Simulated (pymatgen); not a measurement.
# Site occupancy in a powder pattern: Ca for Sr in SrSeO₄

SrSeO₄, monoclinic, space group P2₁/c (No. 14); a = 6.874 Å, b = 7.340 Å, c = 8.656 Å and β = 127.1°. Kinematic patterns for neutrons of 1.594 Å, with 50 % of the Sr atoms replaced at random by Ca. Each pattern is scaled to its strongest line.

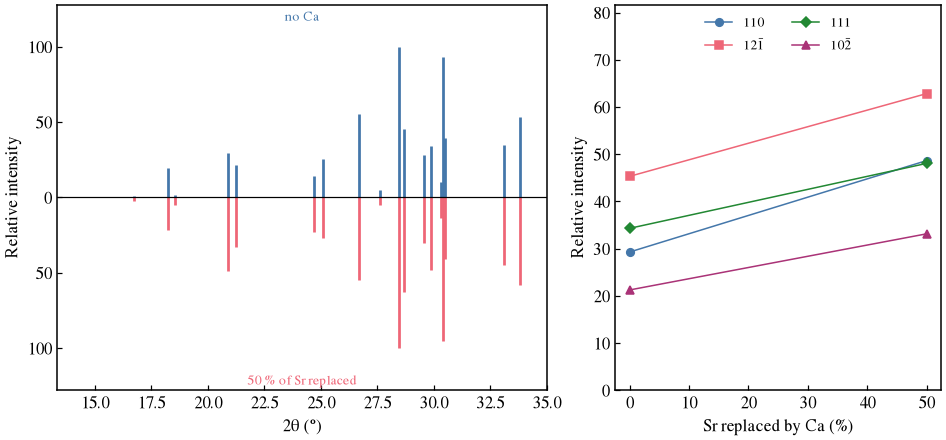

(110) at 20.90° changes most, from 29 % of the strongest line to 49 %. For neutrons Sr has a scattering length of 7.0 fm and Ca one of 4.7 fm, so the site's average goes to 5.9 fm. The cell was kept fixed, so the lines stay where they are; in a real solid solution the lattice constants would change too and shift them.

Unless a measurement is named, the values are calculated.

Measured cost of the runs behind these results (pymatgen, neutron powder pattern, SrSeO4): 2 runs, 1.8 to 1.9 s each, on 1 thread of AMD EPYC 9R45 (Zen 5), shared host.
